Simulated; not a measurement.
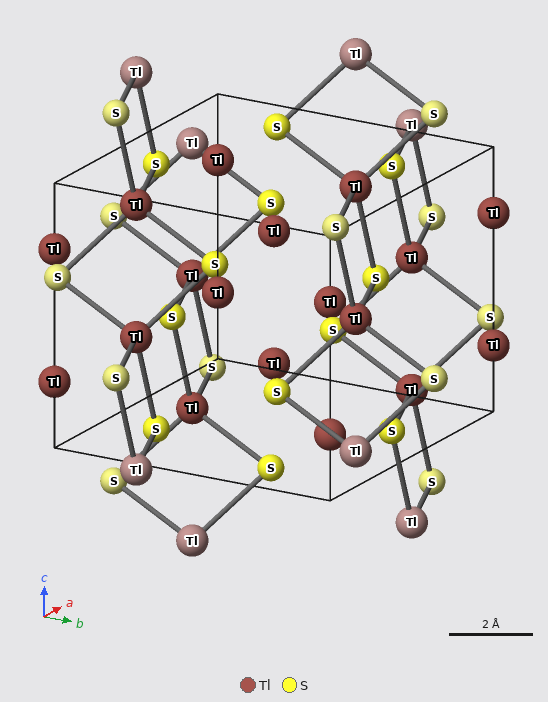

Figure 1. The structure as given in the input (ball-and-stick view of the cell 2 times as large as that of the calculation, set on its symmetry axes, seen at an oblique angle; neighbours outside the cell are drawn fainter).

# Single-point calculation, with input and output: TlS

System: TlS (8 atoms in the cell).
Method: DFT PBEsol, scalar-relativistic, plane waves, PAW, no spin polarisation.

The structure derives from an entry of the Crystallography Open Database. Figures and captions count atoms from 1; the log counts them from 0 in places.

## The program's output
```
Engine: dft, x86_64-unknown-linux-gnu
Pseudopotentials: kind: paw
Pseudopotential: Tl, paw, valence charge 13, recommended cutoff 420 eV (normal), Tl.paw
Pseudopotential: S, paw, valence charge 6, recommended cutoff 420 eV (normal), S.paw
Functional definition: PBEsol
  exchange = pbesol_x
  correlation = pbesol_c
Crystal: 8 atoms, lattice volume = 206.114 Å³
Basis set: ecut = 420 eV, 4039 PW (Γ), exchange–correlation on 90×90×90 points (8 copies of the dense FFT grid, shifted against one another)
Bands: 46, of which v1, the nominal top of the filled ones, is band 38 counted from 1 (37 counted from 0)
Symmetry: 16 space group operations
Space group: I4/mcm (ITA 140), of the structure as read, at distance tolerance 5.9e-5 Å
k-points: 13 of 64
Non-local potential: Tl, projectors of the file, l = 0: 2, l = 1: 2, l = 2: 2, l = 3: 1
Non-local potential: S, projectors of the file, l = 0: 2, l = 1: 2, l = 2: 2
PAW form: soft (Blöchl's): semilocal exchange-correlation on the pseudo side does not see the compensation charge
PAW frozen core: Tl, regenerated for the run's functional, and the local potential with it (the file was generated under x = pbe(κ = 0.804, μ = 0.2195149727645171), c = pbe(β = 0.06672455060314922))
PAW frozen core: S, regenerated for the run's functional, and the local potential with it (the file was generated under x = pbe(κ = 0.804, μ = 0.2195149727645171), c = pbe(β = 0.06672455060314922))
PAW one-centre angular grid: Tl, 590 points (default); XC on 64 Gauss nodes
PAW one-centre angular grid: S, 110 points (default); XC on 64 Gauss nodes
Initial density: superposition of atomic densities (neutral atoms: chi_scale 0, normalization atom), corrected by the library's trained network
Initial wavefunctions: pseudopotential atomic-orbital guess
Functional: x = pbesol(κ = 0.804, μ = 0.12345679012345678), c = pbesol(β = 0.046)
SCF iter   1: F=—  HF=-48723.962204 eV  |F-HF|=—  |Δ(HF+E_count)|=         —  Δρ=4.53e-3  dr2=6.97e-2  ethr=1.77e-3  ⟨swp⟩=6.2  Hψ=2256  notcnv=0
preconditioner: auto → Resta (q_TF=auto, 2.310 Å⁻¹)  ε∞=5.0  [insulator: Δε(μ)=0.486 eV  Ē_g=11.230 eV  σ=0.100 eV  W_gap=1.00  n_scr=46 (ndim 8)  ℏωp=22.5 eV  f_vac=0.000  D(μ)=0.00/eV (n_scr^D=0)  ε∞_Penn≈5.0]
SCF iter   2: F=—  HF=-48723.948948 eV  |F-HF|=—  |Δ(HF+E_count)|=   1.33e-2  Δρ=2.18e-3  dr2=1.67e-2  ethr=9.18e-5  ⟨swp⟩=1.8  Hψ=1007  notcnv=0  defer=2
SCF iter   3: F=—  HF=-48723.944512 eV  |F-HF|=—  |Δ(HF+E_count)|=   4.44e-3  Δρ=3.10e-4  dr2=1.92e-4  ethr=2.20e-5  ⟨swp⟩=2.2  Hψ=837  notcnv=0  defer=2
automatic band count: iteration 3 solves 45 bands in place of 46: the levels show a gap, and the empty bands left out lie too high to hold charge; the band table lists the bands solved (type scf.n_extra_bands for more)
SCF iter   4: F=—  HF=-48723.944524 eV  |F-HF|=—  |Δ(HF+E_count)|=   1.22e-5  Δρ=6.19e-5  dr2=8.52e-6  ethr=2.53e-7  ⟨swp⟩=2.0  Hψ=1017  notcnv=0  defer=2
SCF iter   5: F=—  HF=-48723.944523 eV  |F-HF|=—  |Δ(HF+E_count)|=   1.07e-6  Δρ=1.69e-5  dr2=4.85e-7  ethr=1.12e-8  ⟨swp⟩=2.0  Hψ=1045  notcnv=0  defer=2
SCF iter   6: F=-48723.944524 eV  HF=-48723.944524 eV  |F-HF|=6.47e-9  |Δ(HF+E_count)|=   5.30e-7  Δρ=3.47e-6  dr2=3.47e-8  ethr=1.32e-10  ⟨swp⟩=7.5  Hψ=2597  notcnv=0
SCF 1 converged in 6 iterations: F = -48723.944524 eV  dr2 = 3.47e-8
  greatest PAW one-centre occupation: 0.966 electrons in one spin orbital (limit 2), on the Tl atom at site 3 (counted from 0), in its partial waves of l = 2
```

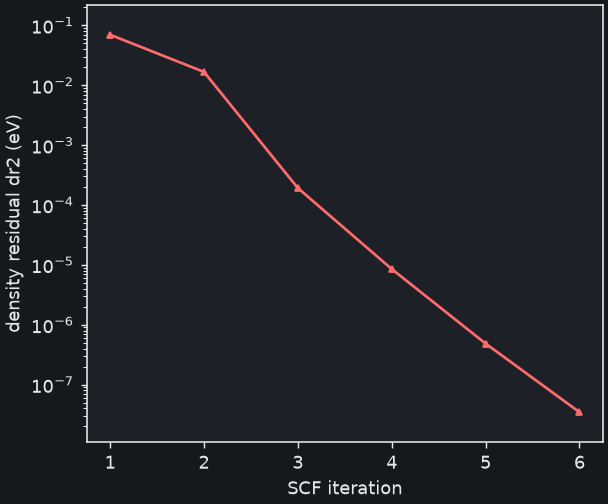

Figure 2. Convergence of the self-consistent field: density residual dr2 against the SCF iteration. The residual falls at every step.

```
SCF converged after 6 iterations
Free energy (F): -48723.944524 eV
Harris-Foulkes:  -48723.944524 eV  (|F-HF|=6.47e-9)
Internal energy: -48723.944515 eV  (E = F + TS)
E sigma→0 (E₀):  -48723.944519 eV
Entropy (-TS):   -0.000008 eV (-0.001 meV/atom)
Fermi energy:    7.621132 eV
--- Per-component energies (eV) ---
  E_band       = -71.285999
  E_kinetic    = 1758.182057
  E_local      = -4488.133517  (includes V_loc(G=0)·N_el)
  E_nonlocal   = 1394.898676
  E_hartree    = 1649.727550
  E_xc         = -1292.806783
  E_vxc        = -909.643107  (∫ρ·V_xc dr)
  E_paw        = -42414.193670  (= ΣΔE_a)
  E_vpaw       = -1126.053519  (= ΣTr[D̂ρ^β])
  E_aug_tail   = 0.000143  (compensation charges beyond the density's cutoff)
  E_ewald      = -5332.019829
  E_core_change = 0.400857  (= ΣΔE_core)
  E_smearing   = -0.000008  (= −TS)
  E_closure    = 0.000000  (closes the sum)
  Σ components = -48723.944524   (vs F -48723.944524, Δ=0.00e0)
--- Forces (eV/Å), atoms counted from 1 ---
  atom   1  Tl     0.00000000     0.00000000     0.00000000
  atom   2  Tl    -0.00000000     0.00000000     0.00000000
  atom   3  Tl    -0.00000000    -0.00000000     0.00000000
  atom   4  Tl    -0.00000000    -0.00000000     0.00000000
  atom   5  S     -0.25457749    -0.25457749     0.00000000
  atom   6  S      0.25457749    -0.25457749    -0.00000000
  atom   7  S      0.25457749     0.25457749    -0.00000000
  atom   8  S     -0.25457749     0.25457749    -0.00000000
  max |Σ_I F_I| component: 5.55e-17 eV/Å
--- Stress (GPa, compression-positive) ---
       -1.520427       0.000000       0.000000
        0.000000      -1.520427       0.000000
       -0.000000      -0.000000      -1.259133
  P = ⅓ Tr σ = -1.4333 GPa (-14.333 kbar)
--- Band table (eV; the first three rows and the last of 13) ---
  k-point 0: bands = ["-6.0107", "-5.5524", "-5.5524", "-5.4522", "-4.3099", "-4.0769", "-4.0352", "-4.0108", "-4.0108", "-3.9652", "-3.7691", "-3.6602", "-3.5448", "-3.5448", "-3.4683", "-3.2834", "-3.2833", "-3.2774", "-3.2097", "-3.2097", "-3.0976", "-3.0205", "-2.8897", "-2.8897", "1.2478", "1.3137", "2.5915", "3.0599", "3.4542", "3.5395", "3.5395", "3.7061", "3.7061", "4.1422", "5.8990", "5.8990", "5.8996", "6.1976", "8.2402", "8.8083", "10.4379", "11.6207", "11.6207", "12.3582", "12.3582"]
  k-point 1: bands = ["-5.9077", "-5.5678", "-5.5424", "-5.4126", "-4.2806", "-4.0848", "-4.0223", "-4.0115", "-4.0108", "-3.9570", "-3.7622", "-3.6604", "-3.5991", "-3.5132", "-3.4985", "-3.3304", "-3.2887", "-3.2838", "-3.2120", "-3.2101", "-3.1083", "-3.0685", "-3.0414", "-2.9308", "1.0718", "1.1039", "2.0475", "2.6819", "3.2779", "3.6965", "4.2177", "4.6483", "4.6815", "4.6917", "5.4019", "5.8521", "6.2798", "6.3332", "8.1368", "8.5656", "9.7492", "11.1926", "11.3396", "11.4362", "12.0516"]
  k-point 2: bands = ["-5.7464", "-5.6455", "-5.5323", "-5.3581", "-4.2324", "-4.0927", "-4.0125", "-4.0108", "-4.0085", "-3.9486", "-3.7548", "-3.6608", "-3.6319", "-3.6141", "-3.4584", "-3.3966", "-3.2941", "-3.2905", "-3.2143", "-3.2106", "-3.1755", "-3.1190", "-3.1001", "-2.9771", "0.8908", "1.2674", "1.3919", "2.4050", "3.5917", "3.9237", "4.5813", "5.3130", "5.4068", "5.4626", "5.5510", "5.7857", "5.8631", "6.5935", "8.1955", "8.4476", "9.1507", "10.1287", "10.3025", "10.8552", "11.8836"]
  k-point 12: bands = ["-5.6024", "-5.6024", "-5.4774", "-5.3360", "-4.1832", "-4.1171", "-4.0334", "-4.0139", "-4.0139", "-3.9721", "-3.7787", "-3.6537", "-3.4808", "-3.4732", "-3.4732", "-3.4277", "-3.4277", "-3.3188", "-3.2876", "-3.2559", "-3.2233", "-3.2117", "-3.2117", "-3.1221", "0.3748", "0.6151", "0.9722", "4.1180", "4.2947", "5.0707", "5.1067", "5.1067", "5.1901", "5.1901", "5.6623", "5.6623", "6.1300", "7.3879", "8.0952", "8.7288", "9.4015", "9.7188", "9.7188", "10.1310", "10.1310"]
```

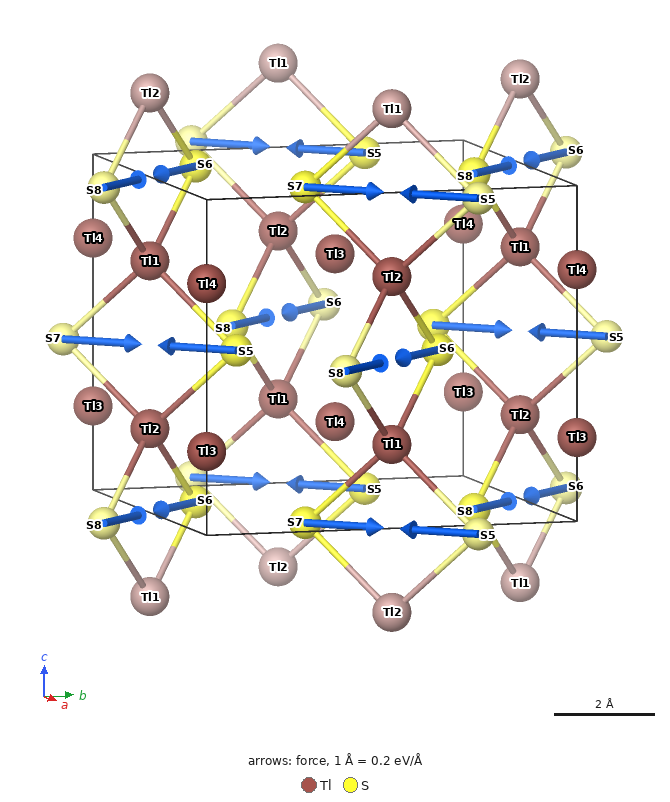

Figure 3. Forces on the atoms as blue arrows (ball-and-stick view of the cell 2 times as large as that of the calculation, set on its symmetry axes, seen slightly off an axis; neighbours outside the cell are drawn fainter; atoms are numbered from 1 in the order of the input). The largest act on all 4 S atoms (0.36 eV/Å). The geometry is not a stationary point of this energy.

The run was set up as follows.

## Input file
```yaml
crystal:
  lattice:
    - [-3.893, 3.893, 3.4]
    - [3.893, -3.893, 3.4]
    - [3.893, 3.893, -3.4]
  atoms:
    - { symbol: Tl, position: [0.75, 0.25, 0.5] }
    - { symbol: Tl, position: [0.25, 0.75, 0.5] }
    - { symbol: Tl, position: [0.25, 0.25, 0.0] }
    - { symbol: Tl, position: [0.75, 0.75, 0.0] }
    - { symbol: S, position: [0.679, 0.179, 0.858] }
    - { symbol: S, position: [0.179, 0.321, 0.5] }
    - { symbol: S, position: [0.321, 0.821, 0.142] }
    - { symbol: S, position: [0.821, 0.679, 0.5] }
basis:
  ecutwfc: 420
kpoints:
  mp_grid: { grid: [4, 4, 4] }
hamiltonian:
  xc: pbesol
scf:
  occupations: { method: gaussian, width: 0.1 }
output:
  forces: true
  stress: true
  eigenvalues: true
```

Launch command:
```bash
dft run input.yaml --threads 4 --pin off --max-ram 5120MiB --backend cpu --events-out ev --progress --plain --runs-dir out
```

## Summary

```json
{"quantity": "outcome", "value": "converged"}
{"quantity": "space group (tolerance 0.01 Å)", "value": "I4/mcm (140)"}
{"quantity": "electrons treated", "value": "76"}
{"quantity": "free energy", "value": "−48723.9445 eV"}
{"quantity": "Fermi energy", "value": "7.621 eV"}
{"quantity": "gap on the k-point mesh", "value": "0.51 eV"}
{"quantity": "pressure", "value": "−1.43 GPa"}
{"quantity": "largest force (length of the vector)", "value": "0.360 eV/Å"}
{"quantity": "hardware", "value": "4 threads of an x86-64 CPU, shared host"}
{"quantity": "wall time", "value": "3.5 s (CPU time 7.5 s)"}
{"quantity": "peak memory", "value": "0.64 GiB"}
```

Spin–orbit coupling is left out, which matters for Tl.
